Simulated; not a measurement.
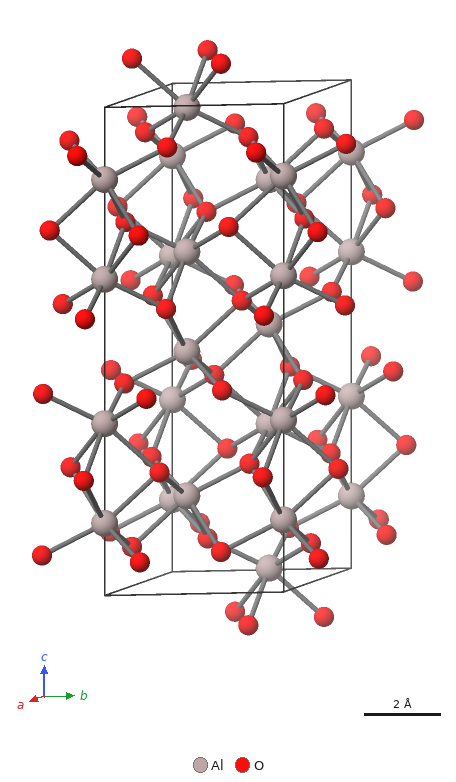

The structure as given in the input (ball-and-stick view of the cell 3 times as large as that of the calculation, set on its symmetry axes, seen slightly off an axis; bonded neighbours outside the cell are drawn too).

# Al₂O₃: geometry relaxation (part 1 of 2)

- system: Al₂O₃ (10 atoms in the cell)
- method: DFT, PBE, plane-wave PAW, default files, scalar-relativistic, frozen cores, no spin polarisation

The structure derives from an entry of the Crystallography Open Database. It belongs to a series of runs on one base structure; here: ions relaxed at fixed cell.

The input:
```yaml
crystal:
  lattice:
    - [2.38025, 1.3742379782, 4.3318666667]
    - [-2.38025, 1.3742379782, 4.3318666667]
    - [0.0, -2.7484759565, 4.3318666667]
  atoms:
    - { symbol: Al, position: [0.35216, 0.35216, 0.35216] }
    - { symbol: Al, position: [0.14784, 0.14784, 0.14784] }
    - { symbol: Al, position: [0.64784, 0.64784, 0.64784] }
    - { symbol: Al, position: [0.85216, 0.85216, 0.85216] }
    - { symbol: O, position: [0.55668, 0.94332, 0.25] }
    - { symbol: O, position: [0.25, 0.55668, 0.94332] }
    - { symbol: O, position: [0.94332, 0.25, 0.55668] }
    - { symbol: O, position: [0.44332, 0.05668, 0.75] }
    - { symbol: O, position: [0.75, 0.44332, 0.05668] }
    - { symbol: O, position: [0.05668, 0.75, 0.44332] }
kpoints:
  mp_grid: { grid: [7, 7, 7] }
scf:
  occupations: { method: fermi_dirac, width: 0.01 }
hamiltonian:
  xc: pbe
  pseudopotentials: { kind: paw, frozen_core: stored }
output:
  forces: true
  stress: true
  populations: true
  efg: { quadrupole_moments_barn: { Al: 0.1466, O: -0.02558 } }
  write_density: true
  write_potential: true
  elf: true
  volumetric_format: npy
relax:
  f_tol: 0.02
  max_steps: 60
```

Run on 2 threads of Arm Neoverse N1, 54 GiB of memory available, shared host.

Launched with:
```bash
dft run input.yaml --threads 2 --pin off --max-ram 4096MiB --backend cpu --events-out ev --progress --plain --runs-dir out
```

Output:
```
Warning: output.stress: scf.convergence.dr2_threshold = 1e-7 eV (the SCF's general default) is looser than the 1e-9 eV advised for a printed stress (1e-10 eV for each atom of the cell: 10). What an SCF threshold leaves in a stress goes as its square root, and in the free energy as the threshold itself, and one threshold admits the most on a small cell: of the crystals measured, under no hybrid functional and no lock of the moments, on runs that ended without the residual-converged pass, on stresses that held no estimate of that error, the worst erred by over 100 MPa in a component at 1e-7 eV an atom and by under 5 at 1e-10. Every solve of this run answers to scf.convergence.dr2_threshold, and the tensor of one is reported: a single SCF on the reported geometry and on this run's grids (its basis.xc_grid and basis.ecutrho_ratio typed), with scf.convergence.dr2_threshold at 1e-9 eV or tighter, prints it and tightens no other solve. Else set scf.convergence.dr2_threshold to 1e-9 eV or tighter. The threshold is an SCF's pass mark: one that does not reach it within its budget of iterations ends unconverged, or closes short of it on a stop that the run arms, and scf.convergence.dr2_threshold's page says what that costs each kind of run
Engine: dft, aarch64-unknown-linux-gnu
Pseudopotentials: kind: paw
Pseudopotential: Al, paw, valence charge 3, recommended cutoff 420 eV (normal), Al.paw
Pseudopotential: O, paw, valence charge 6, recommended cutoff 420 eV (normal), O.paw
Functional definition: PBE
  parameter kappa = 0.804
  parameter beta = 0.06672455060314922
  exchange = pbe_x(kappa = kappa, mu = beta*pi^2/3)
  correlation = pbe_c(beta = beta)
Crystal: 10 atoms, lattice volume = 85.018 Å³
Basis set: ecut = 420 eV, 1653 PW (Γ), exchange–correlation on 72×72×72 points (8 copies of the dense FFT grid, shifted against one another)
Bands: 34, of which v1, the nominal top of the filled ones, is band 24 counted from 1 (23 counted from 0)
Symmetry: 12 space group operations
Space group: R-3c (ITA 167), of the structure as read, at distance tolerance 4.4e-5 Å
k-points: 44 of 343
Non-local potential: Al, projectors of the file, l = 0: 2, l = 1: 2, l = 2: 1
Non-local potential: O, projectors of the file, l = 0: 2, l = 1: 2, l = 2: 1
PAW form: soft (Blöchl's): semilocal exchange-correlation on the pseudo side does not see the compensation charge
PAW one-centre angular grid: Al, 110 points (default); XC on 64 Gauss nodes
PAW one-centre angular grid: O, 110 points (default); XC on 64 Gauss nodes
Initial density: superposition of atomic densities (neutral atoms: chi_scale 0, normalization atom), corrected by the library's trained network
Initial wavefunctions: pseudopotential atomic-orbital guess
Functional: x = pbe(κ = 0.804, μ = 0.2195149727645171), c = pbe(β = 0.06672455060314922)
SCF iter   1: F=—  HF=-5569.548737 eV  |F-HF|=—  |Δ(HF+E_count)|=         —  Δρ=1.69e-3  dr2=1.16e-3  ethr=1.77e-3  ⟨swp⟩=7.7  Hψ=8015  notcnv=0  defer=2
preconditioner: auto → Resta (q_TF=auto, 2.480 Å⁻¹)  ε∞=3.5  [insulator: Δε(μ)=6.209 eV  Ē_g=17.588 eV  σ=0.010 eV  W_gap=1.00  n_scr=20 (ndim 8)  ℏωp=27.9 eV  f_vac=0.000  D(μ)=0.00/eV (n_scr^D=0)  ε∞_Penn≈3.5]
SCF iter   2: F=—  HF=-5569.549967 eV  |F-HF|=—  |Δ(HF+E_count)|=   1.23e-3  Δρ=8.69e-4  dr2=2.51e-4  ethr=2.42e-6  ⟨swp⟩=2.6  Hψ=3242  notcnv=0  defer=167
SCF iter   3: F=—  HF=-5569.550568 eV  |F-HF|=—  |Δ(HF+E_count)|=   6.01e-4  Δρ=2.44e-4  dr2=2.74e-5  ethr=5.24e-7  ⟨swp⟩=2.0  Hψ=2392  notcnv=0  defer=167
iter 4 did not close the SCF: its close was put off for the readings that it lacked (scf_convergence_deferred on its scf_iter line)
SCF iter   4: F=-5569.550611 eV  HF=-5569.550610 eV  |F-HF|=8.82e-7  |Δ(HF+E_count)|=   4.26e-5  Δρ=4.79e-5  dr2=1.01e-6  ethr=5.71e-8  ⟨swp⟩=2.0  Hψ=2240  notcnv=0  defer=167
iter 5 did not close the SCF: its close was put off for the readings that it lacked (scf_convergence_deferred on its scf_iter line)
SCF iter   5: F=-5569.550611 eV  HF=-5569.550611 eV  |F-HF|=1.25e-8  |Δ(HF+E_count)|=   1.06e-6  Δρ=9.68e-6  dr2=3.42e-8  ethr=2.11e-9  ⟨swp⟩=2.0  Hψ=2370  notcnv=0  defer=167
SCF iter   6: F=-5569.550611 eV  HF=-5569.550611 eV  |F-HF|=1.44e-9  |Δ(HF+E_count)|=   3.60e-9  Δρ=2.19e-6  dr2=2.23e-9  ethr=7.12e-11  ⟨swp⟩=5.1  Hψ=8005  notcnv=0
SCF 1 converged in 6 iterations: F = -5569.550611 eV  dr2 = 2.23e-9
  greatest PAW one-centre occupation: 0.859 electrons in one spin orbital (limit 2), on the O atom at site 9 (counted from 0), in its partial waves of l = 0
relax step   1: F+E_penalty+E_count = -5569.55061120 eV  Δ(F+E_penalty+E_count) = +0.000e0 eV  max|allowed force component| = 2.900e-2 eV/Å  Δτ_max = 0.0000 Å  (6 SCF iters, dr2 threshold 1.00e-5 eV, accepted)
Initial density: handed on by an earlier stage of this run
Initial wavefunctions: those handed on with the density
iter 1 solved again at ethr=1.25e-8 eV; its pass at ethr=3.10e-3 eV (dr2=5.98e-6 eV) is discarded
SCF iter   1: F=—  HF=-5569.550642 eV  |F-HF|=—  |Δ(HF+E_count)|=         —  Δρ=7.71e-5  dr2=6.14e-6  ethr=1.25e-8  ⟨swp⟩=1.0  Hψ=4096  notcnv=0  defer=167
preconditioner: auto → Resta (q_TF=auto, 2.480 Å⁻¹)  ε∞=3.5  [insulator: Δε(μ)=6.219 eV  Ē_g=17.595 eV  σ=0.010 eV  W_gap=1.00  n_scr=20 (ndim 8)  ℏωp=27.9 eV  f_vac=0.000  D(μ)=0.00/eV (n_scr^D=0)  ε∞_Penn≈3.5]
SCF iter   2: F=—  HF=-5569.550673 eV  |F-HF|=—  |Δ(HF+E_count)|=   3.18e-5  Δρ=3.69e-5  dr2=1.51e-6  ethr=1.25e-8  ⟨swp⟩=2.0  Hψ=2123  notcnv=0  defer=167
SCF iter   3: F=-5569.550673 eV  HF=-5569.550673 eV  |F-HF|=1.28e-9  |Δ(HF+E_count)|=   5.96e-7  Δρ=4.43e-6  dr2=8.57e-9  ethr=2.08e-10  ⟨swp⟩=6.1  Hψ=8927  notcnv=0
SCF 2 converged in 3 iterations: F = -5569.550673 eV  dr2 = 8.57e-9
  greatest PAW one-centre occupation: 0.859 electrons in one spin orbital (limit 2), on the O atom at site 7 (counted from 0), in its partial waves of l = 0
relax step   2: F+E_penalty+E_count = -5569.55067281 eV  Δ(F+E_penalty+E_count) = -6.160e-5 eV  max|allowed force component| = 2.501e-2 eV/Å  Δτ_max = 0.0004 Å  (3 SCF iters, accepted)
SCF iter   1: F=—  HF=-5569.550734 eV  |F-HF|=—  |Δ(HF+E_count)|=         —  Δρ=1.71e-4  dr2=3.13e-5  ethr=7.63e-7  ⟨swp⟩=2.1  Hψ=3510  notcnv=0  defer=167
preconditioner: auto → Resta (q_TF=auto, 2.480 Å⁻¹)  ε∞=3.5  [insulator: Δε(μ)=6.223 eV  Ē_g=17.597 eV  σ=0.010 eV  W_gap=1.00  n_scr=20 (ndim 8)  ℏωp=27.9 eV  f_vac=0.000  D(μ)=0.00/eV (n_scr^D=0)  ε∞_Penn≈3.5]
SCF iter   2: F=—  HF=-5569.550759 eV  |F-HF|=—  |Δ(HF+E_count)|=   2.51e-5  Δρ=8.33e-5  dr2=7.86e-6  ethr=6.53e-8  ⟨swp⟩=1.0  Hψ=1848  notcnv=0  defer=167
SCF iter   3: F=-5569.550756 eV  HF=-5569.550756 eV  |F-HF|=1.22e-8  |Δ(HF+E_count)|=   2.99e-6  Δρ=1.13e-5  dr2=4.83e-8  ethr=2.08e-10  ⟨swp⟩=6.9  Hψ=9191  notcnv=0
SCF 3 converged in 3 iterations: F = -5569.550756 eV  dr2 = 4.83e-8
relax step   3: F+E_penalty+E_count = -5569.55075628 eV  Δ(F+E_penalty+E_count) = -8.348e-5 eV  max|allowed force component| = 7.021e-3 eV/Å  Δτ_max = 0.0009 Å  (3 SCF iters, accepted)
```

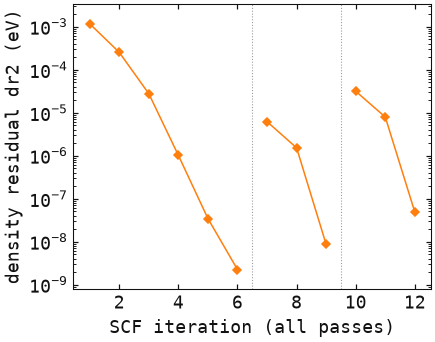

Convergence of the self-consistent field: density residual dr2 against the SCF iteration. The dotted lines part the SCF passes of the relaxation: geometry steps, rejected trials and re-solves on a re-selected basis. The passes take 6, 3 and 3 iterations.

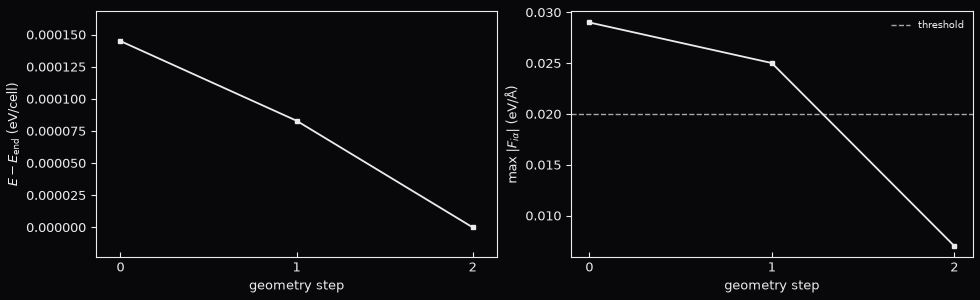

Progress of the relaxation, step by step (the first geometry is step 0 here and step 1 in the log). No atom moves by more than 0.005 Å. The cell stays as it was. The space group stays R-3c (No. 167). Over 2 geometry steps the energy falls by 0.1 meV per cell of the calculation. The largest force component goes from 0.029 to 0.007 eV/Å.

```
NSCF: frozen V_eff on 44 k-points
the band table was solved once a step of the walk had ended and its energy, with any forces and stress, was formed, with the checks that follow a solve (7665 applications of the Hamiltonian). They found nothing against the state; the energy, forces and stress were not computed again (output.eigenvalues in the input reference)
SCF converged after 3 iterations
Free energy (F): -5569.550756 eV
Harris-Foulkes:  -5569.550756 eV  (|F-HF|=1.22e-8)
Internal energy: -5569.550756 eV  (E = F + TS)
E sigma→0 (E₀):  -5569.550756 eV
Fermi energy:    10.859082 eV
--- Per-component energies (eV) ---
  E_band       = 66.939090
  E_kinetic    = 1184.785902
  E_local      = -1979.599730  (includes V_loc(G=0)·N_el)
  E_nonlocal   = 324.557188
  E_hartree    = 734.299817
  E_xc         = -613.970178
  E_vxc        = -697.586348  (∫ρ·V_xc dr)
  E_paw        = -2822.168337  (= ΣΔE_a)
  E_vpaw       = -233.838904  (= ΣTr[D̂ρ^β])
  E_aug_tail   = 0.015173  (compensation charges beyond the density's cutoff)
  E_ewald      = -2397.470590
  E_smearing   = -0.000000  (= −TS)
  E_closure    = 0.000000  (closes the sum)
  Σ components = -5569.550756   (vs F -5569.550756, Δ=0.00e0)
--- Forces (eV/Å), atoms counted from 1 ---
  atom   1  Al    -0.00000000     0.00000000    -0.00702094
  atom   2  Al    -0.00000000    -0.00000000     0.00702094
  atom   3  Al     0.00000000    -0.00000000     0.00702094
  atom   4  Al     0.00000000     0.00000000    -0.00702094
  atom   5  O      0.00182816     0.00000000    -0.00000000
  atom   6  O     -0.00091408     0.00158324     0.00000000
  atom   7  O     -0.00091408    -0.00158324    -0.00000000
  atom   8  O     -0.00182816     0.00000000    -0.00000000
  atom   9  O      0.00091408    -0.00158324    -0.00000000
  atom  10  O      0.00091408     0.00158324     0.00000000
  max |Σ_I F_I| component: 4.77e-18 eV/Å
--- Stress (GPa, compression-positive) ---
        7.528264       0.000000       0.000000
        0.000000       7.528264       0.000000
        0.000000       0.000000       6.990242
  P = ⅓ Tr σ = 7.3489 GPa (73.489 kbar)
--- PAW observables at the nuclei: V_zz in 10²¹ V/m², potentials from the cell's mean, atoms counted from 1 ---
  atom   1  Al V_zz =    +0.579270   η = 0.0000   by run symmetry: allowed   C_q = +2.0534 MHz
            electrostatic potential = -1231.554006 V   contact ρ = none
  atom   2  Al V_zz =    +0.579270   η = 0.0000   by run symmetry: allowed   C_q = +2.0534 MHz
            electrostatic potential = -1231.554006 V   contact ρ = none
  atom   3  Al V_zz =    +0.579270   η = 0.0000   by run symmetry: allowed   C_q = +2.0534 MHz
            electrostatic potential = -1231.554006 V   contact ρ = none
  atom   4  Al V_zz =    +0.579270   η = 0.0000   by run symmetry: allowed   C_q = +2.0534 MHz
            electrostatic potential = -1231.554006 V   contact ρ = none
  atom   5  O  V_zz =    -3.988576   η = 0.5110   by run symmetry: allowed   C_q = +2.4670 MHz
            electrostatic potential = -625.499302 V   contact ρ = none
  atom   6  O  V_zz =    -3.988576   η = 0.5110   by run symmetry: allowed   C_q = +2.4670 MHz
            electrostatic potential = -625.499302 V   contact ρ = none
  atom   7  O  V_zz =    -3.988576   η = 0.5110   by run symmetry: allowed   C_q = +2.4670 MHz
            electrostatic potential = -625.499302 V   contact ρ = none
  atom   8  O  V_zz =    -3.988576   η = 0.5110   by run symmetry: allowed   C_q = +2.4670 MHz
            electrostatic potential = -625.499302 V   contact ρ = none
  atom   9  O  V_zz =    -3.988576   η = 0.5110   by run symmetry: allowed   C_q = +2.4670 MHz
            electrostatic potential = -625.499302 V   contact ρ = none
  atom  10  O  V_zz =    -3.988576   η = 0.5110   by run symmetry: allowed   C_q = +2.4670 MHz
            electrostatic potential = -625.499302 V   contact ρ = none
--- Band table (eV; the first three rows and the last of 44) ---
  k-point 0: bands = ["-11.4737", "-9.1489", "-8.8705", "-8.8705", "-8.5594", "-8.5594", "0.8508", "1.8473", "2.2116", "2.2116", "3.3311", "3.4250", "3.4250", "4.4393", "4.8001", "6.3231", "6.3231", "6.4524", "6.4524", "7.2515", "7.2515", "7.7064", "7.7064", "7.7460", "13.9683", "16.9043", "18.5168", "19.2906", "19.2906", "19.4571", "20.1354", "20.1354", "20.1930", "21.3294"]
  k-point 1: bands = ["-11.3683", "-9.1922", "-8.9423", "-8.8925", "-8.6102", "-8.5656", "0.9665", "1.6235", "2.0752", "2.7164", "2.8332", "3.3565", "4.1585", "4.8640", "5.0231", "5.9306", "6.2699", "6.3581", "6.5309", "7.0023", "7.0945", "7.4432", "7.6803", "7.7092", "14.4451", "17.2861", "18.1566", "19.0724", "19.0905", "19.3260", "20.1412", "20.3352", "20.6494", "20.8521"]
```

Time and hardware: the run behind this (10 atoms in its input) took 20 s (wall time) on 2 threads of Arm Neoverse N1. The machine was shared with other jobs. The program was a development build.
